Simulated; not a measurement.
EuLu3Zn6Ge2: single-point calculation (part 1 of 2)

EuLu3Zn6Ge2 (24 atoms in the cell), computed with DFT PBE, scalar-relativistic, plane waves, PAW, spin-polarised.

The structure derives from a Materials Project entry. It belongs to a series of runs on one base structure; here: search for the state of the open shells. Figures and captions count atoms from 1; the log counts them from 0 in places.

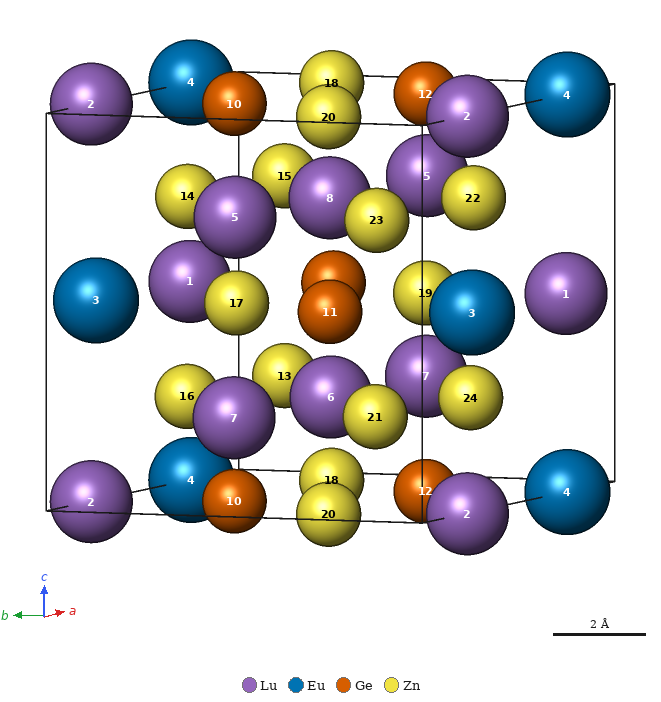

Fig. 1: The structure as given in the input (spheres-only view of the cell of the calculation, seen at an oblique angle; atoms are numbered from 1 in the order of the input). An atom can appear more than once, as a periodic image.

**The input**
```yaml
crystal:
  lattice:
    - [7.0960296584, 0.0, 0.0]
    - [-3.5480148292, 0.0, -7.6176959981]
    - [0.0, 8.818348188, 0.0]
  atoms:
    - { symbol: Lu, position: [0.7417775869, -0.0026622062, 0.499976094] }
    - { symbol: Lu, position: [0.241868578, 0.0039003603, -0.0020978787] }
    - { symbol: Eu, position: [0.2606413282, 0.000980791, 0.5022624066], spin: 6.0 }
    - { symbol: Eu, position: [0.7544736681, 0.0001430575, -0.000956679], spin: 6.0 }
    - { symbol: Lu, position: [0.0010397999, 0.4987307633, 0.7540240904] }
    - { symbol: Lu, position: [0.5002246869, 0.4987093574, 0.2495562791] }
    - { symbol: Lu, position: [0.0022960489, 0.5019067813, 0.2492764814] }
    - { symbol: Lu, position: [0.4972519789, 0.5000219033, 0.7509802964] }
    - { symbol: Ge, position: [0.8356351544, 0.6635659811, 0.4971539792] }
    - { symbol: Ge, position: [0.3305996017, 0.6688072398, 1.0001679712] }
    - { symbol: Ge, position: [0.1655311472, 0.3302015479, 0.5042871995] }
    - { symbol: Ge, position: [0.6648444, 0.3308273197, 0.0005151892] }
    - { symbol: Zn, position: [0.9173215229, 0.8352452544, 0.2495739486] }
    - { symbol: Zn, position: [0.4127929487, 0.8351251485, 0.7530876681] }
    - { symbol: Zn, position: [0.9155190395, 0.8345756393, 0.752292692] }
    - { symbol: Zn, position: [0.4154125905, 0.8377191428, 0.2496957813] }
    - { symbol: Zn, position: [0.3347401216, 0.665237092, 0.4982800541] }
    - { symbol: Zn, position: [0.8369596216, 0.6693274388, 0.9997421802] }
    - { symbol: Zn, position: [0.6642182599, 0.3311113714, 0.4992955454] }
    - { symbol: Zn, position: [0.1694053254, 0.335883461, -0.0057231923] }
    - { symbol: Zn, position: [0.084361995, 0.1685280939, 0.2536588357] }
    - { symbol: Zn, position: [0.5874008643, 0.1645442582, 0.7518100977] }
    - { symbol: Zn, position: [0.0843787768, 0.1645029733, 0.7475770177] }
    - { symbol: Zn, position: [0.583645572, 0.1702890804, 0.2492113186] }
basis:
  ecutwfc: 420
kpoints:
  mp_grid: { grid: [1, 1, 1], shift: [0.0, 0.0, 0.0] }
hamiltonian:
  xc: pbe
scf:
  occupations: { method: gaussian, width: 0.05 }
output:
  forces: true
  stress: true
  eigenvalues: true
  populations: true
  hubbard: { sites: [{ species: Eu, l: f }] }
magnetization:
  spin_polarized: true
```

Run as:
```bash
dft run input.yaml --threads 8 --pin off --max-ram 14336MiB --backend cpu --events-out ev --progress --plain --runs-dir out
```

**Output**
```
Warning: where an SCF of this run starts from atoms to list the orders of its open shells, Eu (sites 2, 3, from 0) starts with 6.32 μB on its 4f shell, in the place of the 6.00 μB that the deck gives it: an open f shell starts with all that it can hold by Hund's first rule. To start from spheres of the given moment, type scf.initial_density.shell_occupations: []
Lu: projections on atomic orbitals take those of the free atom [Kr 4d10] 4f14 5s2 5p6 5d1 6s2, of charge +0.00 (hamiltonian.pseudopotentials.projection_atoms); the dataset's partial waves leave at most 5.1e-5 of an orbital's norm unspanned inside its sphere
Eu: projections on atomic orbitals take those of the free atom [Kr 4d10] 4f7 5s2 5p6 5d0 6s2, of charge +0.00 (hamiltonian.pseudopotentials.projection_atoms); the dataset's partial waves leave at most 1.0e-3 of an orbital's norm unspanned inside its sphere
Engine: dft, aarch64-unknown-linux-gnu
Pseudopotentials: kind: paw
Pseudopotential: Lu, paw, valence charge 25, recommended cutoff 420 eV (normal), Lu.paw
Pseudopotential: Eu, paw, valence charge 17, recommended cutoff 420 eV (normal), Eu.paw
Pseudopotential: Ge, paw, valence charge 14, recommended cutoff 420 eV (normal), Ge.paw
Pseudopotential: Zn, paw, valence charge 12, recommended cutoff 420 eV (normal), Zn.paw
Functional definition: PBE
  parameter kappa = 0.804
  parameter beta = 0.06672455060314922
  exchange = pbe_x(kappa = kappa, mu = beta*pi^2/3)
  correlation = pbe_c(beta = beta)
Crystal: 24 atoms, lattice volume = 476.679 Å³
Basis set: ecut = 420 eV, 9331 PW (Γ), exchange–correlation on 96×120×120 points (8 copies of the dense FFT grid, shifted against one another)
Bands: 238, of which v1, the nominal top of the filled ones, is band 192 counted from 1 (191 counted from 0)
Symmetry: 1 space group operations
Space group: P1 (ITA 1), of the structure as read, at distance tolerance 7.8e-5 Å
Magnetic group: BNS 1.1 (UNI 1), of the structure as read, at distance tolerance 7.8e-5 Å
k-points: 1
Non-local potential: Lu, projectors of the file, l = 0: 3, l = 1: 2, l = 2: 2, l = 3: 3
Non-local potential: Eu, projectors of the file, l = 0: 3, l = 1: 2, l = 2: 2, l = 3: 3
Non-local potential: Ge, projectors of the file, l = 0: 2, l = 1: 2, l = 2: 3, l = 3: 1
Non-local potential: Zn, projectors of the file, l = 0: 2, l = 1: 2, l = 2: 3, l = 3: 1
PAW form: soft (Blöchl's): semilocal exchange-correlation on the pseudo side does not see the compensation charge
PAW one-centre angular grid: Lu, 590 points (default); XC on 64 Gauss nodes
PAW one-centre angular grid: Eu, 590 points (default); XC on 64 Gauss nodes
PAW one-centre angular grid: Ge, 590 points (default); XC on 64 Gauss nodes
PAW one-centre angular grid: Zn, 590 points (default); XC on 64 Gauss nodes
Initial density: superposition of atomic densities (chi_scale 0.1, normalization cell, long waves kept (reshape's long-wave potential 0.05 eV rms))
Starting moments: Σ|m| = 12 μB on 2 of 24 sites
Initial wavefunctions: pseudopotential atomic-orbital guess
Functional: x = pbe(κ = 0.804, μ = 0.2195149727645171), c = pbe(β = 0.06672455060314922)
SCF iter   1: F=—  HF=-162953.742304 eV  |F-HF|=—  |Δ(HF+E_count)|=         —  Δρ=3.13e-2 (↑3.13e-2 ↓2.37e-2)  dr2=2.15e1  dr2_m=8.86e-1  M=14.000 μB ∫|m|=14.327 μB  β_m=0.30  ethr=3.10e-3  ⟨swp⟩=6.5  Hψ=2002  notcnv=0  defer=8
Mixer restart at iter 1: flushing history
preconditioner: auto → Kerker (q_TF=auto, 2.632 Å⁻¹)  [metal: Δε(μ)=0.024 eV  Ē_g=12.733 eV  σ=0.050 eV  W_gap=0.26  n_scr=146 (ndim 8)  ℏωp=32.6 eV  f_vac=0.000  D(μ)=26.81/eV (n_scr^D=260)]
spin=Collinear: Kerker preconditioning applied to the charge; magnetization (m = ρ↑ − ρ↓) channel mixes plain (no charge-response kernel on spin).
SCF iter   2: F=—  HF=-162952.296842 eV  |F-HF|=—  |Δ(HF+E_count)|=    1.45e0  Δρ=1.79e-2 (↑1.79e-2 ↓1.39e-2)  dr2=1.03e1  dr2_m=3.05e-1  M=14.000 μB ∫|m|=14.330 μB  β_m=0.43  ethr=3.10e-3  ⟨swp⟩=3.5  Hψ=868  notcnv=0  defer=65
SCF iter   3: F=—  HF=-162951.690567 eV  |F-HF|=—  |Δ(HF+E_count)|=   6.06e-1  Δρ=1.00e-2 (↑1.00e-2 ↓7.85e-3)  dr2=3.59e0  dr2_m=5.84e-2  M=14.000 μB ∫|m|=14.399 μB  β_m=0.49  ethr=2.68e-3  ⟨swp⟩=3.5  Hψ=556  notcnv=0  defer=69
SCF iter   4: F=—  HF=-162951.291531 eV  |F-HF|=—  |Δ(HF+E_count)|=   3.99e-1  Δρ=3.02e-3 (↑3.02e-3 ↓3.01e-3)  dr2=3.29e-1  dr2_m=3.23e-3  M=14.000 μB ∫|m|=14.473 μB  β_m=0.54  ethr=9.34e-4  ⟨swp⟩=6.0  Hψ=969  notcnv=0  defer=67
SCF iter   5: F=—  HF=-162951.278476 eV  |F-HF|=—  |Δ(HF+E_count)|=   1.31e-2  Δρ=1.96e-3 (↑1.64e-3 ↓1.96e-3)  dr2=8.17e-2  dr2_m=2.56e-3  M=14.000 μB ∫|m|=14.441 μB  β_m=0.70  ethr=8.57e-5  ⟨swp⟩=3.0  Hψ=957  notcnv=0  defer=70
SCF iter   6: F=—  HF=-162951.285192 eV  |F-HF|=—  |Δ(HF+E_count)|=   6.72e-3  Δρ=1.06e-3 (↑1.06e-3 ↓9.65e-4)  dr2=1.98e-2  dr2_m=3.28e-4  M=14.000 μB ∫|m|=14.401 μB  β_m=0.55  ethr=2.13e-5  ⟨swp⟩=3.0  Hψ=996  notcnv=0  defer=70
SCF iter   7: F=—  HF=-162951.263727 eV  |F-HF|=—  |Δ(HF+E_count)|=   2.15e-2  Δρ=5.21e-4 (↑5.21e-4 ↓4.39e-4)  dr2=5.31e-3  dr2_m=9.79e-5  M=14.000 μB ∫|m|=14.391 μB  β_m=0.74  ethr=5.16e-6  ⟨swp⟩=3.5  Hψ=1305  notcnv=0  defer=69
SCF iter   8: F=—  HF=-162951.265716 eV  |F-HF|=—  |Δ(HF+E_count)|=   1.99e-3  Δρ=5.34e-4 (↑5.34e-4 ↓2.14e-4)  dr2=2.20e-3  dr2_m=2.28e-4  M=14.000 μB ∫|m|=14.387 μB  β_m=0.73  ethr=1.38e-6  ⟨swp⟩=2.0  Hψ=826  notcnv=0  defer=69
SCF iter   9: F=—  HF=-162951.266245 eV  |F-HF|=—  |Δ(HF+E_count)|=   5.28e-4  Δρ=1.52e-4 (↑1.52e-4 ↓1.11e-4)  dr2=4.11e-4  dr2_m=1.67e-5  M=14.000 μB ∫|m|=14.387 μB  β_m=0.76  ethr=5.72e-7  ⟨swp⟩=2.5  Hψ=869  notcnv=0  defer=69
SCF iter  10: F=—  HF=-162951.266397 eV  |F-HF|=—  |Δ(HF+E_count)|=   1.53e-4  Δρ=1.34e-4 (↑1.34e-4 ↓6.99e-5)  dr2=2.67e-4  dr2_m=1.04e-5  M=14.000 μB ∫|m|=14.385 μB  β_m=0.79  ethr=1.07e-7  ⟨swp⟩=3.0  Hψ=1009  notcnv=0  defer=69
SCF iter  11: F=—  HF=-162951.266454 eV  |F-HF|=—  |Δ(HF+E_count)|=   5.71e-5  Δρ=7.59e-5 (↑7.59e-5 ↓6.48e-5)  dr2=9.05e-5  dr2_m=1.36e-6  M=14.000 μB ∫|m|=14.385 μB  β_m=0.65  ethr=6.94e-8  ⟨swp⟩=3.0  Hψ=998  notcnv=0  defer=69
SCF iter  12: F=—  HF=-162951.266408 eV  |F-HF|=—  |Δ(HF+E_count)|=   4.60e-5  Δρ=3.09e-5 (↑3.09e-5 ↓2.74e-5)  dr2=2.22e-5  dr2_m=4.94e-7  M=14.000 μB ∫|m|=14.386 μB  β_m=0.64  ethr=2.36e-8  ⟨swp⟩=3.0  Hψ=1212  notcnv=0  defer=69
SCF iter  13: F=—  HF=-162951.264797 eV  |F-HF|=—  |Δ(HF+E_count)|=   1.61e-3  Δρ=2.73e-5 (↑2.73e-5 ↓2.39e-5)  dr2=1.19e-5  dr2_m=1.56e-7  M=14.000 μB ∫|m|=14.386 μB  β_m=0.57  ethr=5.79e-9  ⟨swp⟩=3.0  Hψ=931  notcnv=0  defer=69
SCF iter  14: F=—  HF=-162951.264794 eV  |F-HF|=—  |Δ(HF+E_count)|=   2.97e-6  Δρ=1.24e-5 (↑1.24e-5 ↓9.03e-6)  dr2=2.69e-6  dr2_m=7.59e-8  M=14.000 μB ∫|m|=14.387 μB  β_m=0.78  ethr=3.10e-9  ⟨swp⟩=3.0  Hψ=862  notcnv=0  defer=69
SCF iter  15: F=—  HF=-162978.069653 eV  |F-HF|=—  |Δ(HF+E_count)|=         —  Δρ=2.77e-1 (↑2.77e-1 ↓2.68e-1)  dr2=2.69e-1  dr2_m=3.24e2  M=0.005 μB ∫|m|=13.866 μB  β_m=1.00  ethr=7.00e-10  ⟨swp⟩=2.0  Hψ=851  notcnv=0  defer=69
Mixer restart at iter 15: flushing history
SCF iter  16: F=—  HF=-162952.035098 eV  |F-HF|=—  |Δ(HF+E_count)|=    2.60e1  Δρ=2.29e-2 (↑3.17e-3 ↓2.29e-2)  dr2=1.62e0  dr2_m=7.12e-1  M=-0.024 μB ∫|m|=14.177 μB  β_m=0.78  ethr=1.30e-5  ⟨swp⟩=5.0  Hψ=1886  notcnv=0  defer=69
SCF iter  17: F=—  HF=-162953.871394 eV  |F-HF|=—  |Δ(HF+E_count)|=    1.84e0  Δρ=1.79e-2 (↑3.32e-3 ↓1.79e-2)  dr2=1.38e0  dr2_m=3.41e-1  M=1.358 μB ∫|m|=14.908 μB  β_m=0.63  ethr=1.30e-5  ⟨swp⟩=9.5  Hψ=1555  notcnv=0  defer=76
SCF iter  18: F=—  HF=-162951.267428 eV  |F-HF|=—  |Δ(HF+E_count)|=    2.60e0  Δρ=5.53e-3 (↑1.26e-3 ↓5.53e-3)  dr2=1.32e-1  dr2_m=2.82e-2  M=0.120 μB ∫|m|=14.077 μB  β_m=0.52  ethr=1.30e-5  ⟨swp⟩=6.0  Hψ=1316  notcnv=0  defer=74
SCF iter  19: F=—  HF=-162951.228971 eV  |F-HF|=—  |Δ(HF+E_count)|=   3.85e-2  Δρ=2.27e-3 (↑8.26e-4 ↓2.27e-3)  dr2=1.74e-2  dr2_m=7.42e-3  M=0.075 μB ∫|m|=14.100 μB  β_m=0.76  ethr=1.30e-5  ⟨swp⟩=4.0  Hψ=1115  notcnv=0  defer=74
SCF iter  20: F=—  HF=-162951.243444 eV  |F-HF|=—  |Δ(HF+E_count)|=   1.45e-2  Δρ=1.46e-3 (↑7.51e-4 ↓1.46e-3)  dr2=1.50e-2  dr2_m=1.11e-3  M=0.043 μB ∫|m|=14.131 μB  β_m=0.60  ethr=4.53e-6  ⟨swp⟩=3.0  Hψ=1001  notcnv=0  defer=74
SCF iter  21: F=—  HF=-162951.237849 eV  |F-HF|=—  |Δ(HF+E_count)|=   5.59e-3  Δρ=5.09e-4 (↑2.41e-4 ↓5.09e-4)  dr2=1.76e-3  dr2_m=3.53e-4  M=0.032 μB ∫|m|=14.141 μB  β_m=0.72  ethr=3.92e-6  ⟨swp⟩=3.0  Hψ=908  notcnv=0  defer=74
SCF iter  22: F=—  HF=-162951.239071 eV  |F-HF|=—  |Δ(HF+E_count)|=   1.22e-3  Δρ=3.46e-4 (↑1.94e-4 ↓3.46e-4)  dr2=1.10e-3  dr2_m=1.52e-4  M=0.018 μB ∫|m|=14.148 μB  β_m=0.74  ethr=4.58e-7  ⟨swp⟩=3.0  Hψ=978  notcnv=0  defer=74
SCF iter  23: F=—  HF=-162951.239597 eV  |F-HF|=—  |Δ(HF+E_count)|=         —  Δρ=1.98e-4 (↑1.35e-4 ↓1.98e-4)  dr2=4.65e-4  dr2_m=2.84e-5  M=0.000 μB ∫|m|=14.155 μB  ethr=2.86e-7  ⟨swp⟩=3.0  Hψ=958  notcnv=0  defer=74
Mixer restart at iter 23: flushing history
SCF iter  24: F=—  HF=-162951.264795 eV  |F-HF|=—  |Δ(HF+E_count)|=         —  Δρ=1.11e-5 (↑1.11e-5 ↓4.34e-6)  dr2=1.46e-6  dr2_m=1.04e-7  M=14.000 μB ∫|m|=14.387 μB  β_m=0.74  ethr=7.00e-10  ⟨swp⟩=3.0  Hψ=1197  notcnv=0  defer=69
SCF iter  25: F=—  HF=-162951.264795 eV  |F-HF|=—  |Δ(HF+E_count)|=   4.87e-7  Δρ=4.09e-6 (↑4.09e-6 ↓3.80e-6)  dr2=5.04e-7  dr2_m=3.78e-9  M=14.000 μB ∫|m|=14.387 μB  β_m=0.66  ethr=3.79e-10  ⟨swp⟩=3.0  Hψ=1177  notcnv=0  defer=69
SCF iter  26: F=—  HF=-162951.264795 eV  |F-HF|=—  |Δ(HF+E_count)|=   1.40e-7  Δρ=4.82e-6 (↑4.82e-6 ↓2.37e-6)  dr2=4.49e-7  dr2_m=1.55e-8  M=14.000 μB ∫|m|=14.387 μB  β_m=0.63  ethr=1.31e-10  ⟨swp⟩=3.0  Hψ=1164  notcnv=0  defer=69
SCF iter  27: F=—  HF=-162951.264795 eV  |F-HF|=—  |Δ(HF+E_count)|=   2.78e-8  Δρ=3.64e-6 (↑3.64e-6 ↓1.15e-6)  dr2=1.78e-7  dr2_m=1.14e-8  M=14.000 μB ∫|m|=14.387 μB  β_m=0.52  ethr=1.17e-10  ⟨swp⟩=3.0  Hψ=880  notcnv=0  defer=69
SCF iter  28: F=—  HF=-162951.264795 eV  |F-HF|=—  |Δ(HF+E_count)|=   1.46e-8  Δρ=1.26e-6 (↑1.26e-6 ↓7.74e-7)  dr2=4.66e-8  dr2_m=9.18e-10  M=14.000 μB ∫|m|=14.387 μB  β_m=0.74  ethr=4.63e-11  ⟨swp⟩=3.0  Hψ=1046  notcnv=0  defer=69
SCF iter  29: F=—  HF=-162951.264795 eV  |F-HF|=—  |Δ(HF+E_count)|=   4.89e-9  Δρ=1.09e-6 (↑1.09e-6 ↓8.21e-7)  dr2=1.00e-8  dr2_m=6.65e-10  M=14.000 μB ∫|m|=14.387 μB  β_m=0.64  ethr=1.21e-11  ⟨swp⟩=3.0  Hψ=1065  notcnv=0  defer=69
SCF iter  30: F=—  HF=-162951.264795 eV  |F-HF|=—  |Δ(HF+E_count)|=  3.49e-10  Δρ=4.39e-7 (↑4.39e-7 ↓2.77e-7)  dr2=1.97e-9  dr2_m=1.42e-10  M=14.000 μB ∫|m|=14.387 μB  β_m=0.70  ethr=2.60e-12  ⟨swp⟩=2.5  Hψ=908  notcnv=0  defer=69
SCF iter  31: F=-162951.264795 eV  HF=-162951.264795 eV  |F-HF|=7.65e-8  |Δ(HF+E_count)|=   3.99e-9  Δρ=3.81e-6 (↑3.81e-6 ↓1.01e-7)  dr2=7.59e-8  dr2_m=1.58e-8  M=14.000 μB ∫|m|=14.387 μB  ethr=1.00e-12  ⟨swp⟩=14.0  Hψ=3352  notcnv=0
SCF 1 converged in 31 iterations: F = -162951.264795 eV  dr2 = 7.59e-8
  greatest PAW one-centre occupation: 1.000 electrons in one spin orbital (limit 2), on the Eu atom at site 3 (counted from 0), in its partial waves of l = 0
SCF converged after 31 iterations
Magnetization: 14.0000 μB (199.0000 up, 185.0000 down)
Absolute magnetization: 14.4034 μB (∫|ρ↑−ρ↓|, with the PAW one-centre terms)
Spin contamination: 0.0675 ħ² per cell (⟨S²⟩ above its minimum at these occupations)
Per-site moments (μB) at R_I (Å): [(0.009844973137891126, 1.2596187181823368), (0.00699866352036689, 1.2523190712429593), (6.629638905736235, 1.2504659974023602), (6.638928638763707, 1.259245146032034), (0.001046050631828747, 1.2490845793565304), (0.0015278444128008141, 1.26111600997897), (0.001321082674674074, 1.2632731519102716), (0.0018431002671395937, 1.2517276446643468), (0.012019654437325597, 1.0448114649266458), (0.012163021415788504, 1.0396781703652027), (0.012302077945051925, 1.0268019819085423), (0.011676238685476398, 1.0357976538270492), (0.004805406596085417, 1.0473805914813117), (0.005048877524325201, 1.0355493736765915), (0.0046484289469196265, 1.0369351439583785), (0.0052807877047503695, 1.0450514235051067), (-0.0010506716767503094, 1.0530204399848617), (-0.0008583364604273605, 1.0392198701728992), (-0.000964864233387444, 1.0406402430883108), (-0.0008014731300261909, 1.0464793149756728), (0.00444654869101794, 1.0436706112683911), (0.004940706998703761, 1.0355493736765915), (0.004427484010021512, 1.0268019819085423), (0.004114881904377673, 1.0357976538270492)]
Free energy (F): -162951.264795 eV
Harris-Foulkes:  -162951.264795 eV  (|F-HF|=7.65e-8)
Internal energy: -162951.247738 eV  (E = F + TS)
E sigma→0 (E₀):  -162951.256267 eV
Entropy (-TS):   -0.017057 eV (-0.711 meV/atom)
Fermi energy:    12.436201 eV
--- Per-component energies (eV) ---
  E_band       = 270.574650
  E_kinetic    = 5239.508930
  E_local      = -71471.794721  (includes V_loc(G=0)·N_el)
  E_nonlocal   = 13346.669360
  E_hartree    = 30115.896933
  E_xc         = -3634.944111
  E_vxc        = -2866.776114  (∫ρ·V_xc dr)
  E_paw        = -86953.882685  (= ΣΔE_a)
  E_vpaw       = -4208.834508  (= ΣTr[D̂ρ^β])
  E_aug_tail   = -0.003076  (compensation charges beyond the density's cutoff)
  E_ewald      = -49592.698368
  E_smearing   = -0.017057  (= −TS)
  E_closure    = -0.000000  (closes the sum)
  Σ components = -162951.264795   (vs F -162951.264795, Δ=0.00e0)
```

Run time: the PBE single point behind this (24 atoms in its input) took 15 s (wall time) on 8 threads of Arm Neoverse V1, with a peak memory of 1.1 GiB. The host was shared, and the program was a development build.
